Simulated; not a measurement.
# Electronic density of states of TiAl₂

TiAl₂ in the tetragonal space group I4₁/amd, a = 3.949 Å and c = 24.153 Å. Computed with r²SCAN (a plane-wave cutoff of 500 eV and 12 × 12 × 12 k-points); the density of states was taken on 18 × 18 × 18 k-points. Zero is the Fermi level.

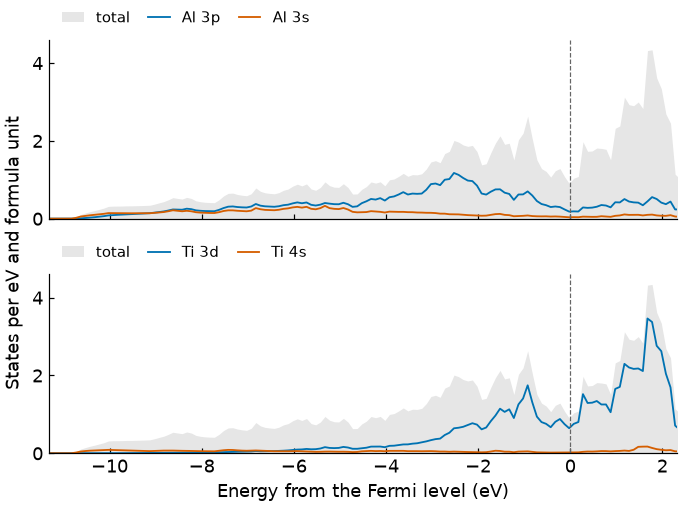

At the Fermi level the density of states is 0.93 states per eV and formula unit, mostly Ti 3d (71 %) with Al 3p (20 %). The Fermi level lies at a dip of the curve, which within 1.5 eV rises to 2.6 below and 3.1 above. The highest peak of filled states in the plot, at about −0.9 eV, is mainly Ti 3d (63 %) with Al 3p (29 %). From the Fermi level filled states run without a break down to −10.7 eV; the lowest 1 eV of this range is a mix of Al 3s (46 %), Ti 4s (30 %) and Al 3p (23 %).

The run says nothing on whether this crystal structure is the stable one.

Cost of the run (SCF, states at listed k-points, bands and DOS, r2SCAN, TiAl2, 12 atoms, k-mesh 12×12×12, cutoff 500 eV, dense mesh 18×18×18): 7.4 min of wall time on 2 threads of Arm Neoverse V1, shared host.
